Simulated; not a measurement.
# Phonon dispersion of HfO₂

HfO₂ in the cubic space group Fm3̄m, with a = 5.045 Å. Frequencies computed with PBEsol by density-functional perturbation theory on 4 × 4 × 4 wavevectors (a plane-wave cutoff of 420 eV and 8 × 8 × 8 k-points), at the computed lattice constants.

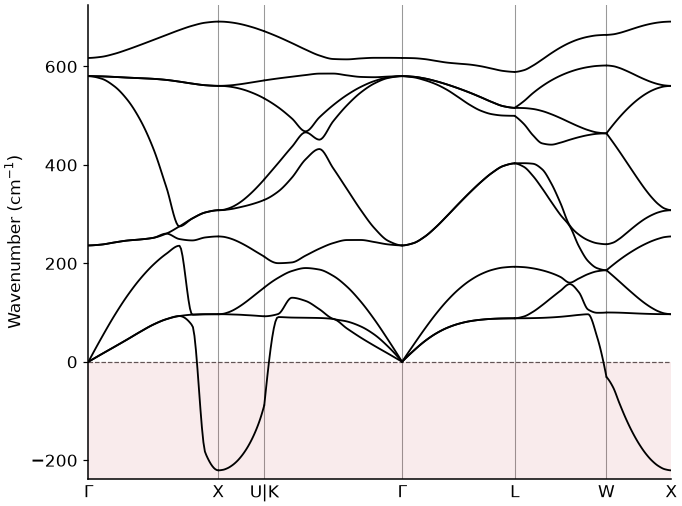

What lies below zero in the plot are imaginary frequencies. One branch dips below zero; the softest mode has 221i cm⁻¹, at X. In the harmonic approximation the energy therefore falls when the atoms are displaced along that mode, so this structure of HfO₂ isn't a minimum of the energy with PBEsol. In it O has 100 % of the kinetic energy. Whether the structure survives at higher temperature isn't settled by this: that takes anharmonic calculations.

Pure HfO₂ takes this form only at high temperature.

The run (DFPT phonons, PBEsol, HfO2, 3 atoms, k-mesh 8×8×8, cutoff 420 eV, q-mesh 4×4×4) took 60 s on 4 threads of Intel Xeon 6975P-C (Granite Rapids), shared host.
